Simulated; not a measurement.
# NaCl: how well the lattice conducts heat

NaCl (space group Fm3̄m, No. 225), a = 5.464 Å. LDA force constants from the program, at the computed lattice constants; third-order terms from a 3 × 3 × 3 supercell, between atoms up to 4.9 Å apart, 19 × 19 × 19 phonon wavevectors.

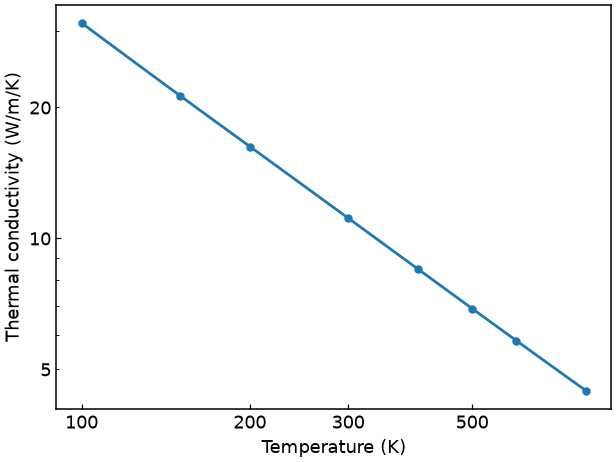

At 300 K the lattice conducts 11 W/m/K. From 300 K up the conductivity falls as T to the power −0.93, close to the 1/T that scattering between three phonons gives. Three-phonon scattering and scattering by natural isotopes are included, solved beyond the relaxation-time approximation. Four-phonon processes, which would lower the values, aren't included, nor are surfaces and defects, which limit real samples at low temperature.

The run (finite-displacement phonons and thermal conductivity, LDA, NaCl, 2 atoms in the unit cell, k-mesh 6×6×6, cutoff 420 eV, q-mesh 6×6×6, third-order supercell 3×3×3, dense mesh 19×19×19) took 39 min on 8 threads of Arm Neoverse N1, shared host.
